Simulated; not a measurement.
# How aluminum reflects light

Aluminum (Al), cubic, space group Fm3̄m (No. 225), with a = 4.050 Å. The response was computed with PBE, for independent particles, on a mesh of 14 × 14 × 14 k-points. The carriers enter as a Drude term with a damping of 0.10 eV, which is set by hand.

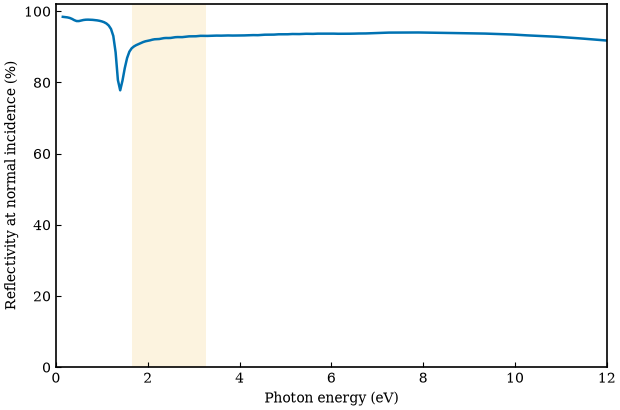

At 0.5 eV the metal reflects 97 % of the light. Within the visible range (shaded) the value runs between 90 and 93 %. It stays above one half up to 12 eV. The carriers alone would have a plasma energy of 12.5 eV; transitions between bands shape the curve as well.

Local fields are left out.

Measured cost: 4.3 s on 4 threads of Intel Xeon Platinum 8375C at 2.90GHz (Ice Lake), shared host (SCF and optical response, PBE, Al, 1 atom, k-mesh 12×12×12, cutoff 420 eV, dense mesh 14×14×14).
